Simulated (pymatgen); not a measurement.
# X-ray and neutron powder patterns of CoPNH₆O₅

CoPNH₆O₅ (space group Pmn2₁, No. 31); a = 5.621 Å, b = 8.766 Å and c = 4.797 Å. Both patterns were computed from this one structure by kinematic theory, for Cu Kα₁ radiation (1.5406 Å) and neutrons of 1 Å (nuclear scattering alone). The axis Q = 4π sin θ/λ doesn’t depend on the wavelength, so lines of the same planes stand at the same place.

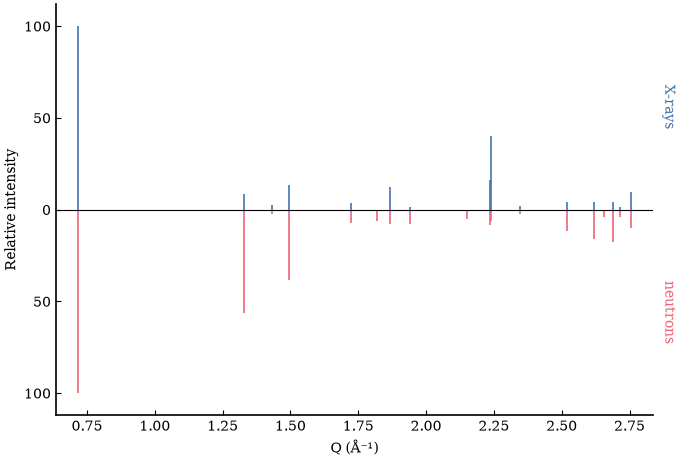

(010), at d = 8.766 Å, is the strongest line with both in the range shown. (110) goes from 8 % with X-rays to 56 % with neutrons. (121) goes from 40 % with X-rays to 6 % with neutrons. X-rays scatter from electrons, so Co with 27 of them outweighs H with 1, and the atoms' scattering falls off towards high Q. Neutrons scatter from nuclei, without such a fall-off, and with scattering lengths that have nothing to do with the number of electrons: 2.5 fm for Co, 5.1 fm for P, 5.8 fm for O, 9.4 fm for N and −3.7 fm for H. The negative sign of H means a phase opposite to that of the other nuclei. The X-ray pattern was computed with B factors of 1.3 to 2.2 Å², the neutron pattern with the atoms at rest. Both patterns are scaled to their strongest line in the range shown; lines under about 2 % are missing.

What the underlying runs cost (pymatgen, CoPH6NO5), all on 1 thread of AMD EPYC 7R43 (Zen 3), shared host:

| run | wall time |
| --- | --- |
| X-ray powder pattern | 2.2 s |
| neutron powder pattern | 2 s |
